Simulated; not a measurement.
# Magnetic state of SrMn2P2 from several starts

Aim: find out whether SrMn2P2 carries moments, and which collinear order costs least.

Calculated with an electronic-structure code; PBEsol; plane-wave spin-polarised DFT, collinear, default PAW files, self-consistent single point.

**1. The starting structure**

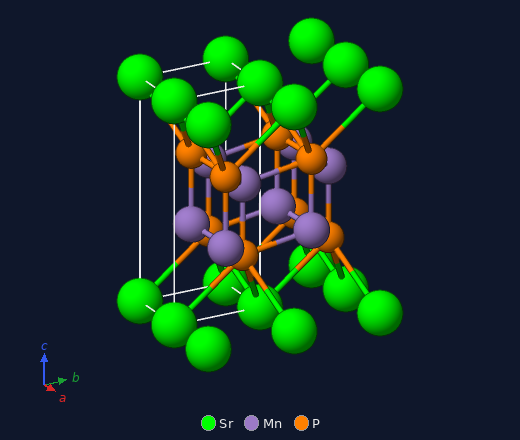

The starting structure, seen slightly off an axis (strontium green, manganese light purple, phosphorus orange). 2×2×1 cells are drawn. Bonds to atoms that aren't drawn are left out. Some periodic images of atoms are drawn too.

**2. Run 1 (ferro ++)**

The first start has every moment pointing the same way.

input.yaml

```yaml
crystal:
  lattice:
    - [3.8517263772, 0.0, 0.0]
    - [-1.9258631886, 3.3356928911, 0.0]
    - [0.0, 0.0, 7.125747]
  atoms:
    - { symbol: Sr, position: [0.0, 0.0, 0.0] }
    - { symbol: Mn, position: [0.66666667, 0.33333333, 0.387774], spin: 3.5 }
    - { symbol: Mn, position: [0.33333333, 0.66666667, 0.612226], spin: 3.5 }
    - { symbol: P, position: [0.66666667, 0.33333333, 0.705941] }
    - { symbol: P, position: [0.33333333, 0.66666667, 0.294059] }
magnetization:
  spin_polarized: true
kpoints:
  mp_grid: { grid: [14, 14, 6] }
hamiltonian:
  xc: pbesol
scf:
  occupations: { method: fermi_dirac, width: 0.15 }
  lower_state_search: "off"
checkpoint:
  write: ground.run
  compress: false
  write_wavefunctions: false
  write_every: 100000
```

Command:

```sh
$ dft run input.yaml --threads 8 --pin off --max-ram 15360MiB --backend cpu --events-out ev --progress --plain --runs-dir out
```

Numbers of over 12 decimals in the logs are rounded to 6 here.

What it wrote:

```text
band count auto-derived: 36 (N_el = 50.0; filled up to band 25; 35 by the electrons, moments and atoms)
Engine: dft, aarch64-unknown-linux-gnu
Pseudopotentials: kind: paw
Pseudopotential: Sr, paw, valence charge 10, recommended cutoff 420 eV (normal), Sr.paw
Pseudopotential: Mn, paw, valence charge 15, recommended cutoff 420 eV (normal), Mn.paw
Pseudopotential: P, paw, valence charge 5, recommended cutoff 420 eV (normal), P.paw
Functional definition: PBEsol
  exchange = pbesol_x
  correlation = pbesol_c
Crystal: 5 atoms, lattice volume = 91.553 Å³
Basis set: ecut = 420 eV, 1811 PW (Γ)
Bands: 36, of which v1, the nominal top of the filled ones, is band 25 counted from 1 (24 counted from 0)
Symmetry: 12 space group operations
Space group: P-3m1 (ITA 164), of the structure as read, at distance tolerance 4.5e-5 Å
Magnetic group: BNS 164.85 (UNI 1315), of the structure as read, at distance tolerance 4.5e-5 Å
k-points: 128 of 1176
Non-local potential: Sr, projectors of the file, l = 0: 3, l = 1: 2, l = 2: 2
Non-local potential: Mn, projectors of the file, l = 0: 3, l = 1: 2, l = 2: 3, l = 3: 1
Non-local potential: P, projectors of the file, l = 0: 2, l = 1: 2, l = 2: 2
PAW form: soft (Blöchl's): semilocal exchange-correlation on the pseudo side does not see the compensation charge
PAW frozen core: Sr, regenerated for the run's functional, and the local potential with it (the file was generated under x = pbe(κ = 0.804, μ = 0.219515), c = pbe(β = 0.066725))
PAW frozen core: Mn, regenerated for the run's functional, and the local potential with it (the file was generated under x = pbe(κ = 0.804, μ = 0.219515), c = pbe(β = 0.066725))
PAW frozen core: P, regenerated for the run's functional, and the local potential with it (the file was generated under x = pbe(κ = 0.804, μ = 0.219515), c = pbe(β = 0.066725))
PAW one-centre angular grid: Sr, 110 points (default); XC on 64 Gauss nodes
PAW one-centre angular grid: Mn, 590 points (default); XC on 64 Gauss nodes
PAW one-centre angular grid: P, 110 points (default); XC on 64 Gauss nodes
Initial density: superposition of atomic densities (chi_scale 0.1, normalization cell, long waves kept (reshape's long-wave potential 0.15 eV rms))
Starting moments: Σ|m| = 7 μB on 2 of 5 sites
Initial wavefunctions: pseudopotential atomic-orbital guess
Functional: x = pbesol(κ = 0.804, μ = 0.123457), c = pbesol(β = 0.046)
SCF iter   1: F=—  HF=-12713.452092 eV  |F-HF|=—  |Δ(HF+E_count)|=         —  Δρ=4.46e-2 (↑4.46e-2 ↓2.55e-2)  dr2=4.13e0  dr2_m=7.57e-1  M=5.393 μB ∫|m|=5.969 μB  β_m=0.30  ethr=3.10e-3  ⟨swp⟩=8.6  Hψ=49503  notcnv=0
preconditioner: auto → Kerker (q_TF=auto, 2.467 Å⁻¹)  [metal: Δε(μ)=0.002 eV  Ē_g=9.685 eV  σ=0.150 eV  W_gap=0.00  n_scr=22 (ndim 8)  ℏωp=22.0 eV  f_vac=0.000  D(μ)=4.57/eV (n_scr^D=36)]
spin=Collinear: Kerker preconditioning applied to the charge; magnetization (m = ρ↑ − ρ↓) channel mixes plain (no charge-response kernel on spin).
SCF iter   2: F=—  HF=-12713.173854 eV  |F-HF|=—  |Δ(HF+E_count)|=   2.78e-1  Δρ=3.41e-2 (↑2.85e-2 ↓3.41e-2)  dr2=1.62e0  dr2_m=6.82e-1  M=5.334 μB ∫|m|=5.953 μB  β_m=0.30  ethr=3.10e-3  ⟨swp⟩=2.5  Hψ=13546  notcnv=0  defer=40
Mixer restart at iter 2: flushing history
spin-set hold released at iteration 2 (the charge has settled, or the pull on large starting moments outlasts its swing): the magnetisation degrees of freedom join the quasi-Newton model from the next iteration; the mixer history was flushed
SCF iter   3: F=—  HF=-12713.129895 eV  |F-HF|=—  |Δ(HF+E_count)|=   4.40e-2  Δρ=2.81e-2 (↑2.66e-2 ↓2.81e-2)  dr2=1.06e0  dr2_m=5.41e-1  M=5.140 μB ∫|m|=5.767 μB  β_m=0.41  ethr=3.10e-3  ⟨swp⟩=2.0  Hψ=10948  notcnv=0  defer=40
SCF iter   4: F=—  HF=-12713.175955 eV  |F-HF|=—  |Δ(HF+E_count)|=   4.61e-2  Δρ=2.27e-2 (↑5.09e-3 ↓2.27e-2)  dr2=5.96e-1  dr2_m=9.71e-2  M=4.539 μB ∫|m|=5.180 μB  β_m=0.48  ethr=2.13e-3  ⟨swp⟩=3.4  Hψ=14749  notcnv=0  defer=47
SCF iter   5: F=—  HF=-12713.137312 eV  |F-HF|=—  |Δ(HF+E_count)|=   3.86e-2  Δρ=8.49e-3 (↑8.49e-3 ↓3.94e-3)  dr2=5.12e-2  dr2_m=1.85e-2  M=4.148 μB ∫|m|=4.737 μB  β_m=0.72  ethr=1.19e-3  ⟨swp⟩=2.8  Hψ=15910  notcnv=0  defer=128
SCF iter   6: F=—  HF=-12713.138648 eV  |F-HF|=—  |Δ(HF+E_count)|=   1.34e-3  Δρ=3.63e-3 (↑3.63e-3 ↓1.85e-3)  dr2=5.91e-3  dr2_m=5.33e-3  M=4.083 μB ∫|m|=4.624 μB  β_m=0.86  ethr=1.02e-4  ⟨swp⟩=2.5  Hψ=15187  notcnv=0  defer=128
SCF iter   7: F=—  HF=-12713.140414 eV  |F-HF|=—  |Δ(HF+E_count)|=   1.77e-3  Δρ=7.30e-4 (↑4.74e-4 ↓7.30e-4)  dr2=1.12e-3  dr2_m=2.21e-4  M=4.000 μB ∫|m|=4.511 μB  β_m=0.93  ethr=1.18e-5  ⟨swp⟩=2.6  Hψ=15554  notcnv=0  defer=128
SCF iter   8: F=—  HF=-12713.140475 eV  |F-HF|=—  |Δ(HF+E_count)|=   6.10e-5  Δρ=4.52e-4 (↑3.06e-4 ↓4.52e-4)  dr2=7.02e-4  dr2_m=9.33e-6  M=3.977 μB ∫|m|=4.484 μB  β_m=0.92  ethr=2.24e-6  ⟨swp⟩=1.5  Hψ=10125  notcnv=0  defer=128
SCF iter   9: F=—  HF=-12713.140413 eV  |F-HF|=—  |Δ(HF+E_count)|=   6.11e-5  Δρ=9.61e-5 (↑9.61e-5 ↓8.16e-5)  dr2=5.04e-5  dr2_m=2.92e-7  M=3.971 μB ∫|m|=4.478 μB  β_m=0.96  ethr=1.40e-6  ⟨swp⟩=1.0  Hψ=9091  notcnv=0  defer=128
SCF iter  10: F=—  HF=-12713.140417 eV  |F-HF|=—  |Δ(HF+E_count)|=   3.21e-6  Δρ=3.52e-5 (↑3.52e-5 ↓2.34e-5)  dr2=2.61e-6  dr2_m=1.69e-7  M=3.970 μB ∫|m|=4.477 μB  β_m=0.98  ethr=1.01e-7  ⟨swp⟩=1.8  Hψ=10543  notcnv=0  defer=126
SCF iter  11: F=—  HF=-12713.140417 eV  |F-HF|=—  |Δ(HF+E_count)|=   2.65e-7  Δρ=6.30e-6 (↑5.79e-6 ↓6.30e-6)  dr2=1.31e-7  dr2_m=3.62e-9  M=3.970 μB ∫|m|=4.477 μB  β_m=0.99  ethr=5.21e-9  ⟨swp⟩=2.2  Hψ=13872  notcnv=0  defer=126
SCF iter  12: F=-12713.140417 eV  HF=-12713.140417 eV  |F-HF|=4.13e-8  |Δ(HF+E_count)|=   3.88e-8  Δρ=3.40e-6 (↑3.23e-6 ↓3.40e-6)  dr2=5.74e-8  dr2_m=1.45e-10  M=3.970 μB ∫|m|=4.477 μB  ethr=2.00e-10  ⟨swp⟩=2.4  Hψ=16920  notcnv=0
SCF 1 converged in 12 iterations: F = -12713.140417 eV  dr2 = 5.74e-8
  greatest PAW one-centre occupation: 1.001 electrons in one spin orbital (limit 2), on the Mn atom at site 2 (counted from 0), in its partial waves of l = 1
SCF converged after 12 iterations
Magnetization: 3.9701 μB (26.9851 up, 23.0149 down)
Absolute magnetization: 4.4778 μB (∫|ρ↑−ρ↓|, with the PAW one-centre terms)
Spin contamination: 0.1434 ħ² per cell (⟨S²⟩ above its minimum at these occupations)
Per-site moments (μB) at R_I (Å): [(-0.000606121, 1.260383), (1.891977, 0.935211), (1.891977, 0.935211), (-0.078499, 0.935211), (-0.078499, 0.935211)]
Free energy (F): -12713.140417 eV
Harris-Foulkes:  -12713.140417 eV  (|F-HF|=4.13e-8)
Internal energy: -12712.857925 eV  (E = F + TS)
E sigma→0 (E₀):  -12712.999171 eV
Entropy (-TS):   -0.282492 eV (-56.498 meV/atom)
Fermi energy:    10.803635 eV
--- Per-component energies (eV) ---
  E_band       = -614.269449
  E_kinetic    = 1003.895179
  E_local      = -6415.015565  (includes V_loc(G=0)·N_el)
  E_nonlocal   = 756.618825
  E_hartree    = 2635.455212
  E_xc         = -522.608770
  E_vxc        = -577.347854  (∫ρ·V_xc dr)
  E_paw        = -6293.874964  (= ΣΔE_a)
  E_vpaw       = -653.309666  (= ΣTr[D̂ρ^β])
  E_aug_tail   = -0.000015  (compensation charges beyond the density's cutoff)
  E_ewald      = -3877.893667
  E_core_change = 0.565840  (= ΣΔE_core)
  E_smearing   = -0.282492  (= −TS)
  E_closure    = -0.000000  (closes the sum)
  Σ components = -12713.140417   (vs F -12713.140417, Δ=0.00e0)
```

Wall time 9.2 s (8 threads of Arm Neoverse V1, shared host); peak memory 0.86 GiB.

The column dr2 measures how far the density is from self-consistency, as an energy; F and HF (Harris–Foulkes) agree once it is small.

Site moment by atom:

| atom | site moment (μB) |
| --- | --- |
| Sr1 | 0.00 |
| Mn2 | 1.89 |
| Mn3 | 1.89 |
| P4 | -0.08 |
| P5 | -0.08 |

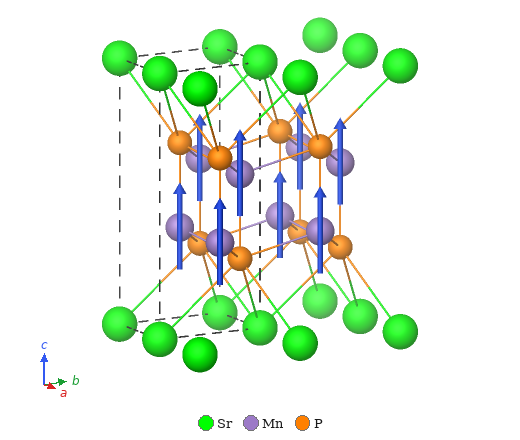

Site moment as arrows, the longest 1.89 μB. Up and down stand for the sign. Arrows give size and sign along the axis of quantisation, drawn up and down the page. Bonds to atoms that aren't drawn are left out. 2×2×1 cells are drawn. Some periodic images of atoms are drawn too.

The run ends ferromagnetic, with moments up to 1.89 μB.

**3. Order 2, typed as antiferro +−**

Opposed moments come next; the k mesh has the same density, so that energies compare.

Edit input.yaml of step 2 so:

```diff
@@ -8,3 +8,3 @@
     - { symbol: Mn, position: [0.66666667, 0.33333333, 0.387774], spin: 3.5 }
-    - { symbol: Mn, position: [0.33333333, 0.66666667, 0.612226], spin: 3.5 }
+    - { symbol: Mn, position: [0.33333333, 0.66666667, 0.612226], spin: -3.5 }
     - { symbol: P, position: [0.66666667, 0.33333333, 0.705941] }
```

What it wrote:

```text
[...]
Crystal: 5 atoms, lattice volume = 91.553 Å³
Basis set: ecut = 420 eV, 1811 PW (Γ)
Bands: 36, of which v1, the nominal top of the filled ones, is band 25 counted from 1 (24 counted from 0)
Symmetry: 6 space group operations
[...]
k-points: 128 of 1176 (time reversal used)
[...]
Starting moments: Σ|m| = 7 μB on 2 of 5 sites
Starting magnetic order: antiferromagnet; an inversion exchanges its spin sublattices: spin-degenerate at every k-point
[...]
SCF iter   1: F=—  HF=-12713.812946 eV  |F-HF|=—  |Δ(HF+E_count)|=         —  Δρ=2.78e-2 (↑2.78e-2 ↓2.78e-2)  dr2=4.05e0  dr2_m=2.81e-1  M=-0.000 μB ∫|m|=6.424 μB  β_m=0.30  ethr=3.10e-3  ⟨swp⟩=8.3  Hψ=51434  notcnv=0  defer=8
[...]
SCF iter  14: F=-12713.228302 eV  HF=-12713.228302 eV  |F-HF|=9.55e-9  |Δ(HF+E_count)|=   1.84e-8  Δρ=1.72e-6 (↑1.72e-6 ↓1.28e-6)  dr2=1.07e-8  dr2_m=6.04e-11  M=0.000 μB ∫|m|=5.681 μB  ethr=2.00e-10  ⟨swp⟩=2.2  Hψ=16754  notcnv=0
SCF 1 converged in 14 iterations: F = -12713.228302 eV  dr2 = 1.07e-8
[...]
SCF converged after 14 iterations
Magnetization: 0.0000 μB (25.0000 up, 25.0000 down)
Absolute magnetization: 5.6814 μB (∫|ρ↑−ρ↓|, with the PAW one-centre terms)
[...]
Per-site moments (μB) at R_I (Å): [(2.4207829216826607e-7, 1.260383), (2.392943, 0.935211), (-2.392944, 0.935211), (0.026960, 0.935211), (-0.026960, 0.935211)]
Free energy (F): -12713.228302 eV
[...]
Internal energy: -12712.966127 eV  (E = F + TS)
E sigma→0 (E₀):  -12713.097215 eV
Entropy (-TS):   -0.262174 eV (-52.435 meV/atom)
Fermi energy:    10.878840 eV
[...]
```

Wall time 14 s (8 threads); peak memory 0.88 GiB; 1.7 min of CPU time.

Site moment by atom:

| atom | site moment (μB) |
| --- | --- |
| Sr1 | 0.00 |
| Mn2 | 2.39 |
| Mn3 | -2.39 |
| P4 | 0.03 |
| P5 | -0.03 |

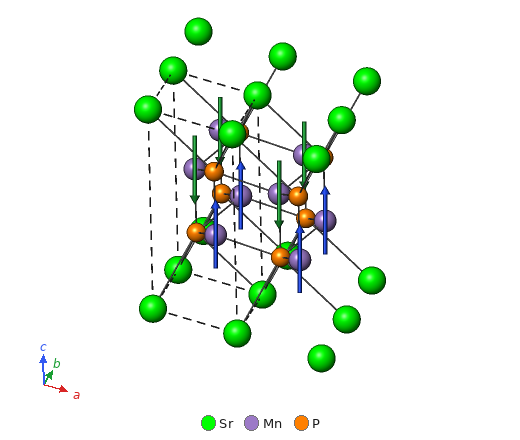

Site moment as arrows, the longest 2.39 μB. Up and down stand for the sign. Arrows give size and sign along the axis of quantisation, drawn up and down the page. The two directions have two colours. Bonds to atoms that aren't drawn are left out. 2×2×1 cells are drawn. Some periodic images of atoms are drawn too.

The run ends antiferromagnetic, with moments up to 2.39 μB, 17.6 meV an atom below the first run in free energy.

**4. Run 3 (antiferro q=(0,1/2,1/2) +−−+)**

Wavevectors q are in fractions of the reciprocal vectors of the first cell as typed.

This order needs a doubled cell of 10 atoms.

input.yaml, the sections that differ from step 3:

```yaml
crystal:
  lattice:
    - [3.8517263772, 0.0, 0.0]
    - [-3.8517263772, 6.6713857822, 0.0]
    - [-1.9258631886, 3.3356928911, 7.125747]
  atoms:
    - { symbol: Sr, position: [0.0, 0.0, 0.0] }
    - { symbol: Sr, position: [0.0, 0.5, 0.0] }
    - { symbol: Mn, position: [0.66666667, 0.972779665, 0.387774], spin: 3.5 }
    - { symbol: Mn, position: [0.66666667, 0.472779665, 0.387774], spin: -3.5 }
    - { symbol: Mn, position: [0.33333333, 0.027220335, 0.612226], spin: -3.5 }
    - { symbol: Mn, position: [0.33333333, 0.527220335, 0.612226], spin: 3.5 }
    - { symbol: P, position: [0.66666667, 0.813696165, 0.705941] }
    - { symbol: P, position: [0.66666667, 0.313696165, 0.705941] }
    - { symbol: P, position: [0.33333333, 0.186303835, 0.294059] }
    - { symbol: P, position: [0.33333333, 0.686303835, 0.294059] }
kpoints:
  mp_grid: { grid: [13, 13, 13] }
# magnetization, hamiltonian, scf, checkpoint: as in step 3
```

What it wrote:

```text
[...]
Crystal: 10 atoms, lattice volume = 183.106 Å³
Basis set: ecut = 420 eV, 3595 PW (Γ)
Bands: 70, of which v1, the nominal top of the filled ones, is band 50 counted from 1 (49 counted from 0)
Symmetry: 4 space group operations
[...]
k-points: 595 of 2197
[...]
Starting moments: Σ|m| = 14 μB on 4 of 10 sites
[...]
Free energy (F): -25426.238222 eV
[...]
Internal energy: -25425.577724 eV  (E = F + TS)
E sigma→0 (E₀):  -25425.907973 eV
Entropy (-TS):   -0.660498 eV (-66.050 meV/atom)
Fermi energy:    10.840461 eV
[...]
[key lines of the parts left out:]
SCF converged after 13 iterations
Magnetization: 0.0000 μB (50.0000 up, 50.0000 down)
```

It took 84 s on 8 threads; peak memory 7.1 GiB; 11 min of CPU time.

Site moment by atom:

```csv
atom,site moment (μB)
Sr1,0.00
Sr2,0.00
Mn3,2.11
Mn4,-2.11
Mn5,-2.11
Mn6,2.11
P7,-0.01
P8,0.01
P9,0.01
P10,-0.01
```

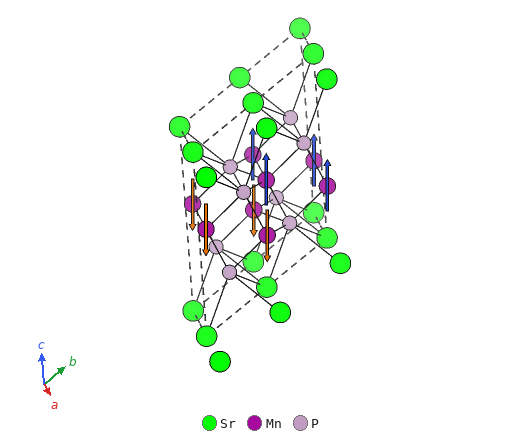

Site moment as arrows, the longest 2.11 μB. Up and down stand for the sign. Arrows give size and sign along the axis of quantisation, drawn up and down the page. The two directions have two colours. Bonds to atoms that aren't drawn are left out. 2×1×1 cells are drawn. Some periodic images of atoms are drawn too.

The run ends antiferromagnetic, with moments up to 2.11 μB, 4.26 meV an atom above the first run in free energy.

**5. Start 4: antiferro q=(0,1/2,0) +−−+**

The density is converged from the given moments; the state reached depends on that start.

The cell is doubled to 10 atoms to hold this order.

This run holds the same structure in another cell (c 8.100 → 7.126 Å, α 61.6 → 90.0°, β 103.8 → 90.0°).

input.yaml, the sections that differ from step 4:

```yaml
crystal:
  lattice:
    - [3.8517263772, 0.0, 0.0]
    - [-3.8517263772, 6.6713857822, 0.0]
    - [0.0, 0.0, 7.125747]
  atoms:
    - { symbol: Sr, position: [0.0, 0.0, 0.0] }
    - { symbol: Sr, position: [0.0, 0.5, 0.0] }
    - { symbol: Mn, position: [0.66666667, 0.166666665, 0.387774], spin: 3.5 }
    - { symbol: Mn, position: [0.66666667, 0.666666665, 0.387774], spin: -3.5 }
    - { symbol: Mn, position: [0.33333333, 0.333333335, 0.612226], spin: -3.5 }
    - { symbol: Mn, position: [0.33333333, 0.833333335, 0.612226], spin: 3.5 }
    - { symbol: P, position: [0.66666667, 0.166666665, 0.705941] }
    - { symbol: P, position: [0.66666667, 0.666666665, 0.705941] }
    - { symbol: P, position: [0.33333333, 0.333333335, 0.294059] }
    - { symbol: P, position: [0.33333333, 0.833333335, 0.294059] }
kpoints:
  mp_grid: { grid: [14, 7, 6] }
# magnetization, hamiltonian, scf, checkpoint: as in step 4
```

What it wrote:

```text
[...]
Crystal: 10 atoms, lattice volume = 183.106 Å³
Basis set: ecut = 420 eV, 3581 PW (Γ)
Bands: 70, of which v1, the nominal top of the filled ones, is band 50 counted from 1 (49 counted from 0)
Symmetry: 4 space group operations
[...]
k-points: 176 of 588
[...]
Starting moments: Σ|m| = 14 μB on 4 of 10 sites
[...]
Per-site moments (μB) at R_I (Å): [(-0.00746663, 1.260383), (0.00746663, 1.260383), (2.114281, 0.935211), (-2.114281, 0.935211), (-2.114281, 0.935211), (2.114281, 0.935211), (-0.0057239, 0.935211), (0.0057239, 0.935211), (0.0057239, 0.935211), (-0.0057239, 0.935211)]
Free energy (F): -25426.240940 eV
[...]
Internal energy: -25425.580911 eV  (E = F + TS)
E sigma→0 (E₀):  -25425.910925 eV
Entropy (-TS):   -0.660029 eV (-66.003 meV/atom)
Fermi energy:    10.837488 eV
[...]
[key lines of the parts left out:]
SCF converged after 13 iterations
Magnetization: 0.0000 μB (50.0000 up, 50.0000 down)
```

It took 28 s on 8 threads; peak memory 2.7 GiB.

The run ends antiferromagnetic, with moments up to 2.11 μB, 3.99 meV an atom above the first run in free energy.

(Continued in part 2 of 2.)

[Logs and program files are shortened in this print: banners, set-up blocks, solver, clock and traceback lines can be left out without a mark of their own.]

[Logs are printed without paths, hosts, clocks, repeated set-up lines and the standing remarks that a program may print on its own settings, such as how far it seeks lower states.]

[Hosts, paths, dates, database ids (printed as entryN), source tags and the programs' standing remarks are cut or masked in the printed files.]

[Where a cell is said to come from a database of computed structures, the database is the Materials Project.]
